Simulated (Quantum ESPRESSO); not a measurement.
# Surface and inner atoms of Sr: density of states

A free-standing slab of Sr with (110) faces, 8 atomic layers thick. Calculated in Quantum ESPRESSO with the PBEsol functional (a plane-wave cutoff of 544 eV and 6 × 10 × 1 k-points). Curves are smoothed (Gaussian, σ = 0.15 eV).

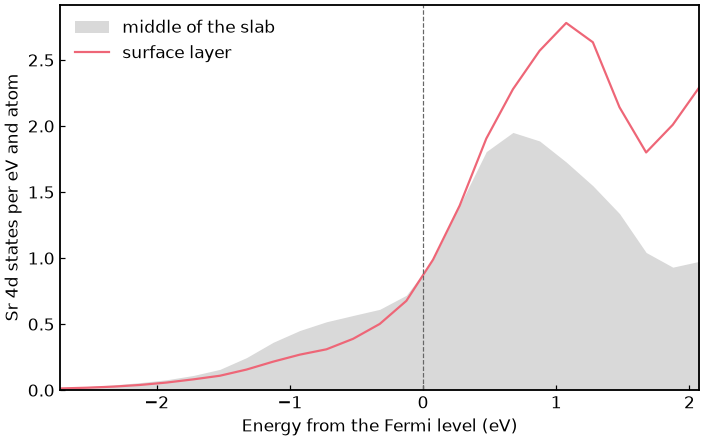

In the range drawn the filled Sr 4d states of a surface atom lie at −0.68 eV on average, those of an atom in the middle of the slab at −0.74 eV. At the Fermi level the two are alike to within a tenth.

So thin a slab has no true bulk in its middle.

Wall times in the study that this comes from, which may hold more runs than are used here (PBEsol, Sr, 8 atoms, k-mesh 6×10×1, cutoff 544.2 eV), all on 4 MPI ranks of Arm Neoverse V1, shared host:

| program | run | wall time |
| --- | --- | --- |
| Quantum ESPRESSO's pw.x | SCF | 5 min |
| Quantum ESPRESSO's projwfc.x | projections | 5.2 s |

Each time is that of one step. Some steps read the files of earlier runs, which need not all be listed here.

[This study's Quantum ESPRESSO runs used version 7.5.]
